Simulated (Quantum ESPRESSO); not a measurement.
# Germanium: band edges against volume

How do the gap and the masses of Germanium follow its volume? The cell was relaxed beforehand at this level; its volume lies 5.5 % over that of the starting entry.

Method: DFT PBE, scalar-relativistic, plane waves, PseudoDojo norm-conserving pseudopotentials, table sr-pbe-0.4.1-standard, in Quantum ESPRESSO 7.5.

## Step 1: The structure

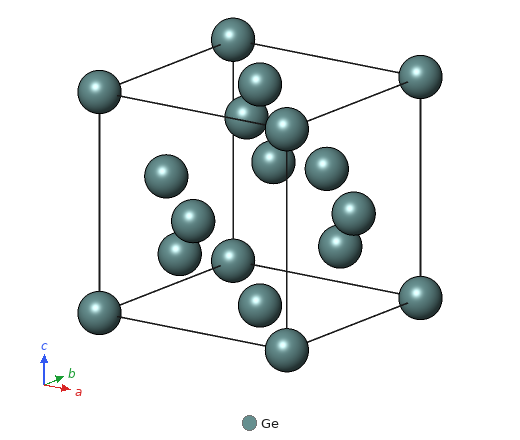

The starting structure, seen from a free direction (germanium teal). This picture shows the conventional cell, with its axes. Some periodic images of atoms are drawn too.

As a file:

```cif
data_structure
_symmetry_space_group_name_H-M 'P 1'
_symmetry_Int_Tables_number 1
_cell_length_a 4.0724
_cell_length_b 4.0724
_cell_length_c 4.0724
_cell_angle_alpha 60.000
_cell_angle_beta 60.000
_cell_angle_gamma 60.000
_cell_volume 47.76
loop_
_atom_site_label
_atom_site_type_symbol
_atom_site_fract_x
_atom_site_fract_y
_atom_site_fract_z
_atom_site_occupancy
Ge1 Ge 0.50000 0.50000 0.50000 1
Ge2 Ge 0.75000 0.75000 0.75000 1
```

## Step 2: Ground state

The ground state of the cell from which the strained cells are made.

File scf.in:

```
 &control
    calculation='scf',
    prefix='x',
    outdir='./tmp',
    pseudo_dir='./pseudo',
    tprnfor=.true.,
    tstress=.true.,
 /
 &system
    ibrav=0,
    nat=2,
    ntyp=1,
    ecutwfc=78.0,
    occupations='smearing',
    smearing='mv',
    degauss=0.02,
 /
 &electrons
    conv_thr=1.0d-12,
    mixing_beta=0.7,
    electron_maxstep=100,
 /
ATOMIC_SPECIES
 Ge     72.6300  Ge.upf
CELL_PARAMETERS angstrom
     0.000000000    2.879622814    2.879622814
     2.879622814    0.000000000    2.879622814
     2.879622814    2.879622814    0.000000000
ATOMIC_POSITIONS crystal
 Ge     0.500000000   0.500000000   0.500000000
 Ge     0.750000000   0.750000000   0.750000000
K_POINTS automatic
 10 10 10 0 0 0
```

Command:

```
OMP_NUM_THREADS=1 mpirun -n 4 pw.x -nk 4 -in scf.in > scf.out
```

The program printed:

```text
Program PWSCF v.7.5

     This program is part of the open-source Quantum ESPRESSO suite
     for quantum simulation of materials; please cite
         "P. Giannozzi et al., J. Phys.:Condens. Matter 21 395502 (2009);
         "P. Giannozzi et al., J. Phys.:Condens. Matter 29 465901 (2017);
         "P. Giannozzi et al., J. Chem. Phys. 152 154105 (2020);
     in publications or presentations arising from this work. More details at

[...]
Computing stress (Cartesian axis) and pressure

          total   stress  (Ry/bohr**3)                   (kbar)     P=        1.44
   0.00000976  -0.00000000  -0.00000000            1.44       -0.00       -0.00
  -0.00000000   0.00000976  -0.00000000           -0.00        1.44       -0.00
  -0.00000000  -0.00000000   0.00000976           -0.00       -0.00        1.44

     Writing all to output data dir ./tmp/x.save/ :
     XML data file, charge density, pseudopotentials, collected wavefunctions

   JOB DONE.
[key lines of the parts left out:]
!    total energy              =    -357.28532084 Ry
the Fermi energy is     8.7810 ev
convergence has been achieved in   9 iterations
```

Run time: 14 s. Hardware: 4 MPI ranks of Arm Neoverse V2, shared host; peak memory 0.09 GiB; 56 s of CPU time.

Numbers from this step:

| Item | Value |
| --- | --- |
| free energy | -4861.1144 eV |
| energy per atom | -2430.5572 eV |
| volume per atom | 23.88 Å³ |
| pressure | 0.144 GPa |
| gap on the ground-state mesh | 0 eV |

The run ends at a pressure of 0.14 GPa.

## Step 3: Cell, V/V0 = 1

The unstrained member of the series.

scf.in, as its differences from that of step 2:

```diff
@@ -14,7 +14,7 @@
     occupations='smearing',
-    smearing='mv',
-    degauss=0.02,
+    smearing='gaussian',
+    degauss=0.001,
  /
  &electrons
-    conv_thr=1.0d-12,
+    conv_thr=1.0d-10,
     mixing_beta=0.7,
```

The program printed:

```text
[banner, memory and clock lines left out]
Program PWSCF v.7.5

     Message from routine setup:
     using ibrav=0 with symmetry is DISCOURAGED, use correct ibrav instead

     G-vector sticks info

     bravais-lattice index     =            0
     lattice parameter (alat)  =       7.6957  a.u.
     unit-cell volume          =     322.2800 (a.u.)^3
     number of atoms/cell      =            2
     number of atomic types    =            1
[...]
Total force =     0.000000     Total SCF correction =     0.000000

     Computing stress (Cartesian axis) and pressure

          total   stress  (Ry/bohr**3)                   (kbar)     P=        1.02
   0.00000696  -0.00000000  -0.00000000            1.02       -0.00       -0.00
  -0.00000000   0.00000696  -0.00000000           -0.00        1.02       -0.00
  -0.00000000  -0.00000000   0.00000696           -0.00       -0.00        1.02

     XML data file, charge density, pseudopotentials, collected wavefunctions
[key lines of the parts left out:]
!    total energy              =    -357.28537078 Ry
the Fermi energy is     8.8167 ev
convergence has been achieved in   7 iterations
```

The job ended after 11 s (4 MPI ranks; peak memory 0.08 GiB; 44 s of CPU time).

The pressure is 0.10 GPa.

The run ends at a pressure of 0.10 GPa.

## Step 4: Cell, V/V0 = 0.98

The volume is imposed; shape and ions relax where symmetry leaves them free.

The cell differs from the one that the last finished run ended in (a 4.072 → 4.045 Å, b 4.072 → 4.045 Å, c 4.072 → 4.045 Å).

scf.in, as its differences from that of step 3:

```diff
@@ -25,5 +25,5 @@
 CELL_PARAMETERS angstrom
-     0.000000000    2.879622814    2.879622814
-     2.879622814    0.000000000    2.879622814
-     2.879622814    2.879622814    0.000000000
+     0.000000000    2.860295904    2.860295904
+     2.860295904    0.000000000    2.860295904
+     2.860295904    2.860295904    0.000000000
 ATOMIC_POSITIONS crystal
```

The program printed:

```text
[banner, memory and clock lines left out]
Program PWSCF v.7.5

     Message from routine setup:
     using ibrav=0 with symmetry is DISCOURAGED, use correct ibrav instead

     G-vector sticks info

     bravais-lattice index     =            0
     lattice parameter (alat)  =       7.6441  a.u.
     unit-cell volume          =     315.8344 (a.u.)^3
     number of atoms/cell      =            2
     number of atomic types    =            1
[...]
Total force =     0.000000     Total SCF correction =     0.000000

     Computing stress (Cartesian axis) and pressure

          total   stress  (Ry/bohr**3)                   (kbar)     P=       13.77
   0.00009358  -0.00000000   0.00000000           13.77       -0.00        0.00
  -0.00000000   0.00009358   0.00000000           -0.00       13.77        0.00
   0.00000000   0.00000000   0.00009358            0.00        0.00       13.77

     XML data file, charge density, pseudopotentials, collected wavefunctions
[key lines of the parts left out:]
!    total energy              =    -357.28503965 Ry
the Fermi energy is     9.0930 ev
convergence has been achieved in   8 iterations
```

The job ended after 12 s (4 MPI ranks; peak memory 0.16 GiB).

The pressure is 1.38 GPa.

The run ends at a pressure of 1.38 GPa.

## Step 5: Cell, V/V0 = 1.02

The cell differs from the one that the last finished run ended in (a 4.045 → 4.099 Å, b 4.045 → 4.099 Å, c 4.045 → 4.099 Å).

scf.in, as its differences from that of step 4:

```diff
@@ -25,5 +25,5 @@
 CELL_PARAMETERS angstrom
-     0.000000000    2.860295904    2.860295904
-     2.860295904    0.000000000    2.860295904
-     2.860295904    2.860295904    0.000000000
+     0.000000000    2.898693720    2.898693720
+     2.898693720    0.000000000    2.898693720
+     2.898693720    2.898693720    0.000000000
 ATOMIC_POSITIONS crystal
```

The program printed:

```text
[banner, memory and clock lines left out]
Program PWSCF v.7.5

     Message from routine setup:
     using ibrav=0 with symmetry is DISCOURAGED, use correct ibrav instead

     G-vector sticks info

     bravais-lattice index     =            0
     lattice parameter (alat)  =       7.7467  a.u.
     unit-cell volume          =     328.7256 (a.u.)^3
     number of atoms/cell      =            2
     number of atomic types    =            1
[...]
Total force =     0.000000     Total SCF correction =     0.000000

     Computing stress (Cartesian axis) and pressure

          total   stress  (Ry/bohr**3)                   (kbar)     P=      -10.01
  -0.00006804  -0.00000000  -0.00000000          -10.01       -0.00       -0.00
  -0.00000000  -0.00006804  -0.00000000           -0.00      -10.01       -0.00
  -0.00000000  -0.00000000  -0.00006804           -0.00       -0.00      -10.01

     XML data file, charge density, pseudopotentials, collected wavefunctions
[key lines of the parts left out:]
!    total energy              =    -357.28518222 Ry
the Fermi energy is     8.5177 ev
convergence has been achieved in   7 iterations
```

Run time: 12 s. Hardware: 4 MPI ranks; peak memory 0.16 GiB; 46 s of CPU time.

The pressure is -1.00 GPa.

The run ends at a pressure of -1.00 GPa.

## Step 6: Cell, V/V0 = 0.96

The cell differs from the one that the last finished run ended in (a 4.099 → 4.017 Å, b 4.099 → 4.017 Å, c 4.099 → 4.017 Å).

scf.in, as its differences from that of step 5:

```diff
@@ -25,5 +25,5 @@
 CELL_PARAMETERS angstrom
-     0.000000000    2.898693720    2.898693720
-     2.898693720    0.000000000    2.898693720
-     2.898693720    2.898693720    0.000000000
+     0.000000000    2.840704221    2.840704221
+     2.840704221    0.000000000    2.840704221
+     2.840704221    2.840704221    0.000000000
 ATOMIC_POSITIONS crystal
```

The program printed:

```text
[banner, memory and clock lines left out]
Program PWSCF v.7.5

     Message from routine setup:
     using ibrav=0 with symmetry is DISCOURAGED, use correct ibrav instead

     G-vector sticks info

     bravais-lattice index     =            0
     lattice parameter (alat)  =       7.5917  a.u.
     unit-cell volume          =     309.3888 (a.u.)^3
     number of atoms/cell      =            2
     number of atomic types    =            1
[...]
Total force =     0.000000     Total SCF correction =     0.000000

     Computing stress (Cartesian axis) and pressure

          total   stress  (Ry/bohr**3)                   (kbar)     P=       28.12
   0.00019113  -0.00000000  -0.00000000           28.12       -0.00       -0.00
  -0.00000000   0.00019113  -0.00000000           -0.00       28.12       -0.00
  -0.00000000  -0.00000000   0.00019113           -0.00       -0.00       28.12

     XML data file, charge density, pseudopotentials, collected wavefunctions
[key lines of the parts left out:]
!    total energy              =    -357.28411462 Ry
the Fermi energy is     9.3806 ev
convergence has been achieved in   8 iterations
```

Elapsed: 12 s, on 4 MPI ranks; peak memory 0.16 GiB.

The pressure is 2.81 GPa.

The run ends at a pressure of 2.81 GPa.

## Step 7: Cell, V/V0 = 1.04

The cell differs from the one that the last finished run ended in (a 4.017 → 4.126 Å, b 4.017 → 4.126 Å, c 4.017 → 4.126 Å).

scf.in, as its differences from that of step 6:

```diff
@@ -25,5 +25,5 @@
 CELL_PARAMETERS angstrom
-     0.000000000    2.840704221    2.840704221
-     2.840704221    0.000000000    2.840704221
-     2.840704221    2.840704221    0.000000000
+     0.000000000    2.917516933    2.917516933
+     2.917516933    0.000000000    2.917516933
+     2.917516933    2.917516933    0.000000000
 ATOMIC_POSITIONS crystal
```

The program printed:

```text
[banner, memory and clock lines left out]
Program PWSCF v.7.5

     Message from routine setup:
     using ibrav=0 with symmetry is DISCOURAGED, use correct ibrav instead

     G-vector sticks info

     bravais-lattice index     =            0
     lattice parameter (alat)  =       7.7970  a.u.
     unit-cell volume          =     335.1712 (a.u.)^3
     number of atoms/cell      =            2
     number of atomic types    =            1
[...]
Total force =     0.000000     Total SCF correction =     0.000000

     Computing stress (Cartesian axis) and pressure

          total   stress  (Ry/bohr**3)                   (kbar)     P=      -20.15
  -0.00013700   0.00000000   0.00000000          -20.15        0.00        0.00
   0.00000000  -0.00013700   0.00000000            0.00      -20.15        0.00
   0.00000000   0.00000000  -0.00013700            0.00        0.00      -20.15

     XML data file, charge density, pseudopotentials, collected wavefunctions
[key lines of the parts left out:]
!    total energy              =    -357.28452883 Ry
the Fermi energy is     8.2111 ev
convergence has been achieved in   7 iterations
```

It took 11 s on 4 MPI ranks; peak memory 0.16 GiB; 45 s of CPU time.

The pressure is -2.01 GPa.

The run ends at a pressure of -2.01 GPa.

## Step 8: Cell, V/V0 = 0.94

The cell differs from the one that the last finished run ended in (a 4.126 → 3.989 Å, b 4.126 → 3.989 Å, c 4.126 → 3.989 Å).

scf.in, as its differences from that of step 7:

```diff
@@ -25,5 +25,5 @@
 CELL_PARAMETERS angstrom
-     0.000000000    2.917516933    2.917516933
-     2.917516933    0.000000000    2.917516933
-     2.917516933    2.917516933    0.000000000
+     0.000000000    2.820838507    2.820838507
+     2.820838507    0.000000000    2.820838507
+     2.820838507    2.820838507    0.000000000
 ATOMIC_POSITIONS crystal
```

The program printed:

```text
[banner, memory and clock lines left out]
Program PWSCF v.7.5

     Message from routine setup:
     using ibrav=0 with symmetry is DISCOURAGED, use correct ibrav instead

     G-vector sticks info

     bravais-lattice index     =            0
     lattice parameter (alat)  =       7.5386  a.u.
     unit-cell volume          =     302.9432 (a.u.)^3
     number of atoms/cell      =            2
     number of atomic types    =            1
[...]
Total force =     0.000000     Total SCF correction =     0.000000

     Computing stress (Cartesian axis) and pressure

          total   stress  (Ry/bohr**3)                   (kbar)     P=       43.57
   0.00029616   0.00000000   0.00000000           43.57        0.00        0.00
   0.00000000   0.00029616   0.00000000            0.00       43.57        0.00
   0.00000000   0.00000000   0.00029616            0.00        0.00       43.57

     XML data file, charge density, pseudopotentials, collected wavefunctions
[key lines of the parts left out:]
!    total energy              =    -357.28253722 Ry
the Fermi energy is     9.7332 ev
convergence has been achieved in   8 iterations
```

Elapsed: 12 s, on 4 MPI ranks; peak memory 0.16 GiB.

The pressure is 4.36 GPa.

The run ends at a pressure of 4.36 GPa.

## Step 9: Band edges, V/V0 = 0.94

Central differences along 13 directions give the curvature at each extremum. Two step lengths are used, which the caption names.

File bands.in:

```
 &control
  verbosity = 'high'
    calculation='bands',
    prefix='x',
    outdir='./tmp',
    pseudo_dir='./pseudo',
 /
 &system
  nbnd = 22
    ibrav=0,
    nat=2,
    ntyp=1,
    ecutwfc=78.0,
    occupations='smearing',
    smearing='gaussian',
    degauss=0.001,
 /
 &electrons
  diago_full_acc = .true.
  diago_thr_init = 1.0d-9
    conv_thr=1.0d-10,
    mixing_beta=0.7,
    electron_maxstep=100,
 /
ATOMIC_SPECIES
 Ge     72.6300  Ge.upf
CELL_PARAMETERS angstrom
     0.000000000    2.820838507    2.820838507
     2.820838507    0.000000000    2.820838507
     2.820838507    2.820838507    0.000000000
ATOMIC_POSITIONS crystal
 Ge     0.500000000   0.500000000   0.500000000
 Ge     0.750000000   0.750000000   0.750000000
K_POINTS crystal
 212
   0.000000000  0.000000000  0.000000000 1
   0.000000000  0.003591603  0.003591603 1
   0.003591603  0.000000000  0.003591603 1
   0.003591603  0.003591603  0.000000000 1
   0.002539647  0.002539647  0.005079294 1
  -0.002539647  0.002539647  0.000000000 1
   0.002539647  0.005079294  0.002539647 1
  -0.002539647  0.000000000  0.002539647 1
      [... 204 more points cut here ...]
```

Command:

```
OMP_NUM_THREADS=1 mpirun -n 4 pw.x -nk 4 -in bands.in > bands.out
```

The program printed:

```text
[banner, memory and clock lines left out]
Program PWSCF v.7.5

     Atomic positions and unit cell read from directory:
     ./tmp/x.save/

     Message from routine setup:
     using ibrav=0 with symmetry is DISCOURAGED, use correct ibrav instead

     G-vector sticks info

     bravais-lattice index     =            0
     lattice parameter (alat)  =       7.5386  a.u.
     unit-cell volume          =     302.9432 (a.u.)^3
     number of atoms/cell      =            2
     number of atomic types    =            1
     number of electrons       =        28.00
[...]
k =-0.0000 0.0051 0.0000 (  3527 PWs)   bands (ev):

[...]
12.2355  12.2355  16.1346  19.1290  19.1341  20.5122

          k = 0.0000-0.0000 0.0051 (  3527 PWs)   bands (ev):

[...]
12.2355  12.2355  16.1346  19.1290  19.1341  20.5122

     [... levels at further points cut ...]
          k = 0.0110-0.0110-0.0110 (  3521 PWs)   bands (ev):

   -15.2021 -15.2021 -15.2019 -15.1662 -15.1662 -14.9514 -14.9514 -14.9511
   -14.9376 -14.9376  -3.1581   9.4544   9.6700   9.6700   9.9900  12.2428
    12.2428  12.2453  16.1504  19.1016  19.1016  20.4937

     XML data file, pseudopotentials, collected wavefunctions
```

Run time: 37 s. Hardware: 4 MPI ranks; peak memory 0.16 GiB; 2.4 min of CPU time.

Principal masses from central differences at 0.008 and 0.03 1/Å; none where several bands meet, where no mass tensor could be fitted or where the gap at the point is too small for a parabola; 0.04 and 0.08 1/Å away from Γ, extrapolated to zero step, since the plane-wave count jumps with k. Band extrema:

```csv
band,point,k1,k2,k3,valleys in the zone,degeneracy,E - E_VBM (eV),direct gap there (eV),m1 (m_e),m2 (m_e),m3 (m_e),DOS mass of one valley (m_e),conductivity mass (m_e),non-parabolicity (1/eV)
conduction,Γ,0,0,0,1,1,0.1104,0.1104,-,-,-,-,-,-
conduction,L,0,0,-0.5,4,1,0.2082,1.625,0.0747,0.0747,1.56,0.206,0.109,0.42
conduction,Γ-X 0.81,0,0.4046,0.4046,6,1,0.5493,3.495,0.185,0.185,0.923,0.316,0.253,-
valence,Γ,0,0,0,1,3,0,0.1104,-,-,-,-,-,-
```

The gap is 0.110 eV. Spin–orbit coupling, left out, would remix the top valence bands.

## Step 10: Cell, V/V0 = 1.06

The cell differs from the one that the last finished run ended in (a 3.989 → 4.152 Å, b 3.989 → 4.152 Å, c 3.989 → 4.152 Å).

scf.in, as its differences from that of step 8:

```diff
@@ -25,5 +25,5 @@
 CELL_PARAMETERS angstrom
-     0.000000000    2.820838507    2.820838507
-     2.820838507    0.000000000    2.820838507
-     2.820838507    2.820838507    0.000000000
+     0.000000000    2.936100345    2.936100345
+     2.936100345    0.000000000    2.936100345
+     2.936100345    2.936100345    0.000000000
 ATOMIC_POSITIONS crystal
```

Command:

```
OMP_NUM_THREADS=1 mpirun -n 4 pw.x -nk 4 -in scf.in > scf.out
```

The program printed:

```text
[banner, memory and clock lines left out]
Program PWSCF v.7.5

     Message from routine setup:
     using ibrav=0 with symmetry is DISCOURAGED, use correct ibrav instead

     G-vector sticks info

     bravais-lattice index     =            0
     lattice parameter (alat)  =       7.8467  a.u.
     unit-cell volume          =     341.6168 (a.u.)^3
     number of atoms/cell      =            2
     number of atomic types    =            1
[...]
Total force =     0.000000     Total SCF correction =     0.000000

     Computing stress (Cartesian axis) and pressure

          total   stress  (Ry/bohr**3)                   (kbar)     P=      -29.19
  -0.00019845  -0.00000000  -0.00000000          -29.19       -0.00       -0.00
  -0.00000000  -0.00019845  -0.00000000           -0.00      -29.19       -0.00
  -0.00000000  -0.00000000  -0.00019845           -0.00       -0.00      -29.19

     XML data file, charge density, pseudopotentials, collected wavefunctions
[key lines of the parts left out:]
!    total energy              =    -357.28345494 Ry
the Fermi energy is     7.9171 ev
convergence has been achieved in   7 iterations
```

Run time: 12 s. Hardware: 4 MPI ranks; peak memory 0.17 GiB; 46 s of CPU time.

The pressure is -2.92 GPa.

The run ends at a pressure of -2.92 GPa.

(Continued in part 2 of 2.)

[Launcher and loader lines and one remark on files are left out of these logs.]

[Logs are printed without paths, hosts, clocks, repeated set-up lines and the standing remarks that a program may print on its own settings, such as how far it seeks lower states.]

[Hosts, paths, dates, database ids (printed as entryN), source tags and the programs' standing remarks are cut or masked in the printed files.]
